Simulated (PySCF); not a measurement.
**CH3F (fluoromethane) at SVWN5/def2-TZVPP**

Aim: the energy change on altering one bond length of CH3F (fluoromethane) at SVWN5/def2-TZVPP, from 2 runs. Input form: a Python script.

The results are computed with PySCF 2.14.0.

1 further run of the same task is left out (set aside as unsound or not needed).

**Experimental background.**

From NIST CCCBDB, for the gas: dipole moment 1.85 D.

The results are compared with them further down.

## Step 1: The molecule

CH3F: 5 atoms, total charge 0, spin state singlet. As SMILES, `CF`. The shape is that of a PBE0-D4/def2-TZVP optimisation.

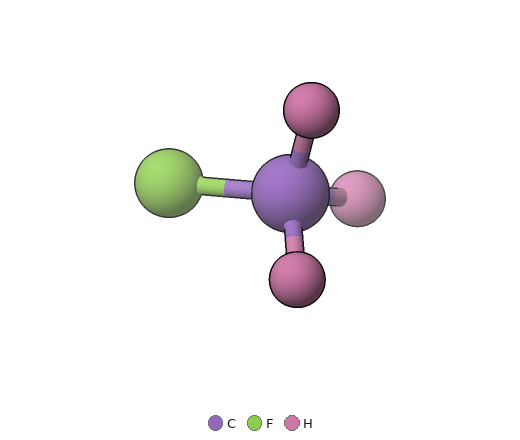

Viewed from a chosen angle; carbon purple, fluorine green, hydrogen pink.

## Step 2: The energy at SVWN5/def2-TZVPP

The input, input.xyz:

```xyz
5

C     -0.050700     0.032900     0.007800
F      1.094100    -0.710500    -0.168600
H     -0.918700    -0.626900    -0.058000
H     -0.104800     0.796000    -0.772000
H     -0.019800     0.508500     0.990700
```

The input, calc.py:

```python
from pyscf import gto, dft

mol = gto.M(
    atom='input.xyz',
    basis='def2-tzvpp',
    spin=0,
    verbose=4,
    max_memory=1860,
)

mf = dft.RKS(mol, xc='svwn')
mf.grids.level = 5
mf.conv_tol = 1e-10
mf.kernel()
if not mf.converged:
    mf = mf.newton().run(mf.mo_coeff, mf.mo_occ)

etot = mf.e_tot
print('E(%s) = %.9f' % ('SVWN5', etot))
```

Run with:

```
$ OMP_NUM_THREADS=1 python calc.py
```

The log of the run:

```text
PySCF version 2.14.0

[INPUT] num. atoms = 5
[INPUT] num. electrons = 18
[INPUT] charge = 0
[INPUT] spin (= nelec alpha-beta = 2S) = 0
[INPUT] symmetry False subgroup None
[INPUT] Mole.unit = angstrom
[INPUT] Symbol           X                Y                Z      unit          X                Y                Z       unit  Magmom
[INPUT]  1 C     -0.050700000000   0.032900000000   0.007800000000 AA   -0.095809114515   0.062171989498   0.014739863772 Bohr   0.0
[INPUT]  2 F      1.094100000000  -0.710500000000  -0.168600000000 AA    2.067549352887  -1.342650411503  -0.318607824602 Bohr   0.0
[INPUT]  3 H     -0.918700000000  -0.626900000000  -0.058000000000 AA   -1.736091390638  -1.184669307490  -0.109604115225 Bohr   0.0
[INPUT]  4 H     -0.104800000000   0.796000000000  -0.772000000000 AA   -0.198043297854   1.504221995154  -1.458868568164 Bohr   0.0
[INPUT]  5 H     -0.019800000000   0.508500000000   0.990700000000 AA   -0.037416577266   0.960925734341   1.872151671607 Bohr   0.0

nuclear repulsion = 37.4512500732958
number of shells = 40
number of NR pGTOs = 140
number of NR cGTOs = 104
basis = def2-tzvpp
ecp = {}

******** <class 'pyscf.dft.rks.RKS'> ********
method = RKS
initial guess = minao
damping factor = 0
level_shift factor = 0
DIIS = <class 'pyscf.scf.diis.CDIIS'>
diis_start_cycle = 1
diis_space = 8
diis_damp = 0
SCF conv_tol = 1e-10
SCF conv_tol_grad = None
SCF max_cycles = 50
direct_scf = True
direct_scf_tol = 1e-13
XC library pyscf.dft.libxc version 7.0.0
    S. Lehtola, C. Steigemann, M. J.T. Oliveira, and M. A.L. Marques.,  SoftwareX 7, 1–5 (2018)
XC functionals = svwn
    P. A. M. Dirac.,  Math. Proc. Cambridge Philos. Soc. 26, 376 (1930)
    F. Bloch.,  Z. Phys. 57, 545 (1929)
    S. H. Vosko, L. Wilk, and M. Nusair.,  Can. J. Phys. 58, 1200 (1980)
radial grids:
    Treutler-Ahlrichs [JCP 102, 346 (1995); DOI:10.1063/1.469408] (M4) radial grids

becke partition: Becke, JCP 88, 2547 (1988); DOI:10.1063/1.454033
pruning grids: <function nwchem_prune>
grids dens level: 5
symmetrized grids: False
atomic radii adjust function: <function treutler_atomic_radii_adjust>
small_rho_cutoff = 0
Set gradient conv threshold to 1e-05
Initial guess from minao.
tot grids = 157480
init E= -138.756248542968
  HOMO = -0.372822276320667  LUMO = -0.00985694968391115  gap/eV = 9.87679
cycle= 1 E= -138.745933069071  delta_E= 0.0103  |g|= 0.429  |ddm|= 1.44
  HOMO = -0.198178297322542  LUMO = 0.0410806737879916  gap/eV = 6.51057
cycle= 2 E= -138.678643072844  delta_E= 0.0673  |g|= 0.807  |ddm|= 0.808
  HOMO = -0.292340424083549  LUMO = 0.0293419256978477  gap/eV = 8.75342
cycle= 3 E= -138.776822027526  delta_E= -0.0982  |g|= 0.0821  |ddm|= 0.534
  HOMO = -0.29713811043742  LUMO = 0.0223139584707769  gap/eV = 8.69273
cycle= 4 E= -138.777803634315  delta_E= -0.000982  |g|= 0.0452  |ddm|= 0.0583
  HOMO = -0.295340438120908  LUMO = 0.0246725146687948  gap/eV = 8.70800
cycle= 5 E= -138.778218617111  delta_E= -0.000415  |g|= 0.00593  |ddm|= 0.0249
  HOMO = -0.29592322241048  LUMO = 0.0243874625294762  gap/eV = 8.71610
cycle= 6 E= -138.778225214919  delta_E= -6.6e-06  |g|= 0.000293  |ddm|= 0.00344
  HOMO = -0.295919316301817  LUMO = 0.0243848264644122  gap/eV = 8.71592
cycle= 7 E= -138.778225228566  delta_E= -1.36e-08  |g|= 8.08e-05  |ddm|= 0.00017
  HOMO = -0.295928422256796  LUMO = 0.0243844379747543  gap/eV = 8.71616
cycle= 8 E= -138.778225230004  delta_E= -1.44e-09  |g|= 4.98e-06  |ddm|= 5.63e-05
  HOMO = -0.29592988769649  LUMO = 0.0243833502118441  gap/eV = 8.71617
cycle= 9 E= -138.778225230009  delta_E= -4.63e-12  |g|= 3.49e-07  |ddm|= 3.88e-06
  HOMO = -0.295929948371542  LUMO = 0.0243833764406038  gap/eV = 8.71617
Extra cycle  E= -138.778225230009  delta_E= -8.53e-14  |g|= 6.43e-07  |ddm|= 7.2e-07
converged SCF energy = -138.778225230009
E(SVWN5) = -138.778225230
```

Run time: 11 s. Hardware: 1 thread of Arm Neoverse N1, shared host; peak memory 0.36 GiB.

## Step 3: The distorted shape at the same level

The input, input.py:

```python
from pyscf import gto, dft

mol = gto.M(
    atom=[
    ('C', (-0.034471, -0.196017, 0.241726)),
    ('F', (1.110329, -0.939417, 0.065326)),
    ('H', (-0.902471, -0.855817, 0.175926)),
    ('H', (-0.104800, 0.796000, -0.772000)),
    ('H', (-0.003571, 0.279583, 1.224626)),
],
    max_memory=1860,
    verbose=3,
    charge=0,
    basis='def2-tzvpp',
    spin=0,
)

myscf = dft.RKS(mol, xc='svwn')
myscf.conv_tol = 1e-10
myscf.grids.level = 5
myscf.kernel()
if not myscf.converged:
    myscf = myscf.newton().run(myscf.mo_coeff, myscf.mo_occ)

etot = myscf.e_tot
print('E(%s) = %.9f' % ('SVWN5', etot))
```

Run with:

```
$ OMP_NUM_THREADS=1 python input.py
```

The log of the run:

```text
converged SCF energy = -138.745269558574
E(SVWN5) = -138.745269559
```

It took 13 s on 1 thread of Arm Neoverse N1, shared host; peak memory 0.35 GiB.

## Step 4: Summary of results

At SVWN5/def2-TZVPP:

```
                                                         quantity          value
                                        first shape: total energy  -138.77823 Eh
                                       first shape: dipole moment         1.74 D
                                         first shape: HOMO energy       -8.05 eV
                                         first shape: LUMO energy        0.66 eV
                                       first shape: HOMO–LUMO gap        8.72 eV
                                    distorted shape: total energy  -138.74527 Eh
                                   distorted shape: dipole moment         1.59 D
                                     distorted shape: HOMO energy       -7.73 eV
                                     distorted shape: LUMO energy       -0.31 eV
                                   distorted shape: HOMO–LUMO gap        7.42 eV
energy change with the C1–H4 bond stretched from 1.092 to 1.420 Å       0.897 eV
```

**Reading.** With the C1–H4 bond stretched from 1.092 to 1.420 Å the energy rises by 0.90 eV (86.5 kJ/mol). The first shape isn't relaxed at this level, so the change isn't measured from a minimum. Mulliken charges (first shape) run from -0.24 on C1 to +0.15 on H3; they depend strongly on the basis. Experiment gives 1.85 D for the dipole moment (NIST CCCBDB), so the computed value is 0.11 D (6 %) too low. Mulliken charges (distorted shape) run from -0.21 on C1 to +0.17 on H3; they depend strongly on the basis.
